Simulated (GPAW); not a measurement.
# Local fields in the response of KI

KI, cubic, space group Fm3̄m (No. 225), a = 7.066 Å. The run used PBE in GPAW, in the random-phase approximation with local fields, on a mesh of 9 × 9 × 9 k-points, with Lorentzian lines of 0.20 eV full width, widened afterwards by a Gaussian of 0.41 eV to dampen the ripples of the k-mesh.

The dashed curve comes from the same bands and matrix elements, but takes the inner field as uniform.

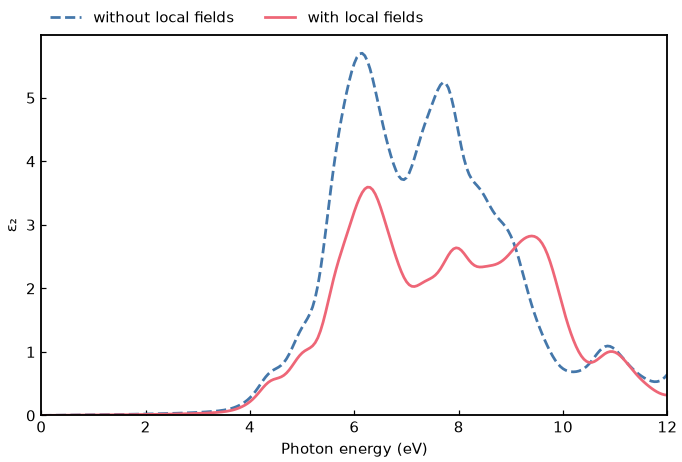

Local fields take the electrons' dielectric constant ε∞ from 3.21 to 2.60, a change of −18.8 %. Over the range shown they shrink the area under ε₂ by 28 %. The tallest peak of ε₂ stays near 6.2 eV while its height goes from 5.70 to 3.59.

Weak waves in the curves can still stem from the k-mesh. Excitons are missing, so measured absorption is stronger near its onset. PBE as a rule gives too small a gap, so direct absorption probably starts at a higher energy in the real crystal. Spin–orbit coupling, sizeable for I, isn't included.

Values given without a source come from calculations.

Wall times in the study that this comes from, which may hold more runs than are used here (GPAW, PBE, KI, 2 atoms, cutoff 500 eV), all on 1 thread of Arm Neoverse V2, shared host:

| run | k-mesh | local-field cutoff | wall time |
| --- | --- | --- | --- |
| SCF | 6×6×6 | – | 6.6 s |
| states at fixed density | 9×9×9 | – | 98 s |
| dielectric function | 9×9×9 | 60 eV | 14 s |

Each time is that of one step. Some steps read the files of earlier runs, which need not all be listed here.
